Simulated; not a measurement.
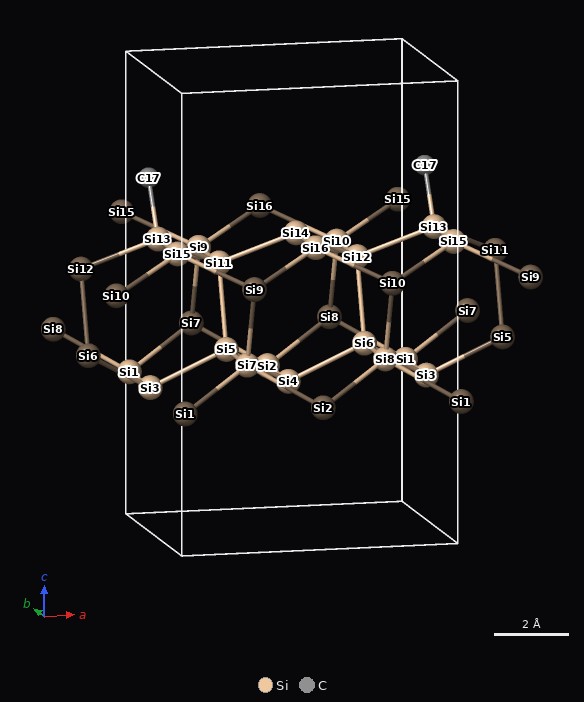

**Figure 1.** The input geometry (ball-and-stick view of the cell of the calculation, with the vacuum cut short, seen slightly off an axis; neighbours outside the cell are drawn fainter; atoms are numbered from 1 in the order of the input). An atom can appear more than once, as a periodic image. Near neighbours in the periodic cell (some may lie outside the picture): Si has 3 Si at 2.24 to 2.38 Å; Si has 4 Si at 2.31 to 2.38 Å; Si has 1 C at 1.84 Å and 3 Si at 2.24 to 2.31 Å; C has 1 Si at 1.84 Å.

# Single-point calculation, with input and output: Si16C (part 1 of 2)

System: Si16C (slab, 17 atoms in the cell).
Method: DFT, PBE, plane waves, PAW, PAW set soft_1, spin-polarised.

The structure derives from a Materials Project entry. Figures and captions count atoms from 1; the log counts them from 0 in places.

## The input
```yaml
crystal:
  lattice:
    - [7.7021643869, 0.0, 0.0]
    - [0.0, 6.3646811531, 0.0]
    - [0.0, 0.0, 19.7525434939]
  atoms:
    - { symbol: Si, position: [0.0, 0.9370679262, 0.202505566] }
    - { symbol: Si, position: [0.5, 0.9370679262, 0.202505566] }
    - { symbol: Si, position: [0.0, 0.5629320738, 0.202505566] }
    - { symbol: Si, position: [0.5, 0.5629320738, 0.202505566] }
    - { symbol: Si, position: [0.25, 0.4370679262, 0.2587875163] }
    - { symbol: Si, position: [0.75, 0.4370679262, 0.2587875163] }
    - { symbol: Si, position: [0.25, 0.0629320738, 0.2587875163] }
    - { symbol: Si, position: [0.75, 0.0629320738, 0.2587875163] }
    - { symbol: Si, position: [0.25, 0.9333044689, 0.3720589473] }
    - { symbol: Si, position: [0.75, 0.9333044689, 0.3720589473] }
    - { symbol: Si, position: [0.25, 0.5666955311, 0.3720589473] }
    - { symbol: Si, position: [0.75, 0.5666955311, 0.3720589473] }
    - { symbol: Si, position: [0.0, 0.4259907553, 0.4177964978] }
    - { symbol: Si, position: [0.5, 0.4259907553, 0.4177964978] }
    - { symbol: Si, position: [0.0, 0.0740092447, 0.4177964978] }
    - { symbol: Si, position: [0.5, 0.0740092447, 0.4177964978] }
    - { symbol: C, position: [0.0, 0.592657422, 0.4937272702], spin: 2.0 }
basis:
  ecutwfc: 420
kpoints:
  mp_grid: { grid: [4, 4, 1] }
hamiltonian:
  xc: pbe
  pseudopotentials: { kind: paw, paw: { folder: soft_1 } }
scf:
  occupations: { method: gaussian, width: 0.05 }
  mixing: { preconditioner: ldos }
  initial_density: { chi_scale: 0.1 }
output:
  forces: true
  eigenvalues: true
magnetization:
  spin_polarized: true
efield:
  axis: 3
  dipole_correction: true
  ramp_width: 0.04
accuracy: low
```

Launched with:
```bash
dft run input.yaml --threads 4 --pin off --max-ram 12288MiB --backend cpu --events-out ev --progress --plain --runs-dir out
```

## Log
```
Engine: dft, aarch64-unknown-linux-gnu
Pseudopotentials: kind: paw
Pseudopotential: Si, paw, valence charge 4, recommended cutoff 420 eV (normal), [file]
Pseudopotential: C, paw, valence charge 4, recommended cutoff 420 eV (normal), [file]
Functional definition: PBE
  parameter kappa = 0.804
  parameter beta = 0.06672455060314922
  exchange = pbe_x(kappa = kappa, mu = beta*pi^2/3)
  correlation = pbe_c(beta = beta)
Crystal: 17 atoms, lattice volume = 968.306 Å³
Basis set: ecut = 420 eV, 18943 PW (Γ), exchange–correlation on 108×90×270 points (8 copies of the dense FFT grid, shifted against one another)
Bands: 52, of which v1, the nominal top of the filled ones, is band 34 counted from 1 (33 counted from 0)
Symmetry: 2 space group operations
k-points: 9 of 16 (time reversal used)
Non-local potential: Si, projectors of the file, l = 0: 2, l = 1: 2, l = 2: 1
Non-local potential: C, projectors of the file, l = 0: 2, l = 1: 2, l = 2: 1
PAW form: soft (Blöchl's): semilocal exchange-correlation on the pseudo side does not see the compensation charge
PAW one-centre angular grid: Si, 110 points (default); XC on 64 Gauss nodes
PAW one-centre angular grid: C, 110 points (default); XC on 64 Gauss nodes
Initial density: superposition of atomic densities (chi_scale 0.1, normalization cell, long waves kept (reshape's long-wave potential 0.46 eV rms))
Starting moments: Σ|m| = 2 μB on 1 of 17 sites
Initial wavefunctions: pseudopotential atomic-orbital guess
Functional: x = pbe(κ = 0.804, μ = 0.2195149727645171), c = pbe(β = 0.06672455060314922)
spin=Collinear: LDOS preconditioning applied to the charge; magnetization (m = ρ↑ − ρ↓) channel mixes plain (no charge-response kernel on spin).
```

Timing: the run behind this (17 atoms in its input) needed 37 s (wall time) on 4 threads of Arm Neoverse V2, with a peak memory of 1.7 GiB. The host was shared, so the time is rough. The program was a development build.
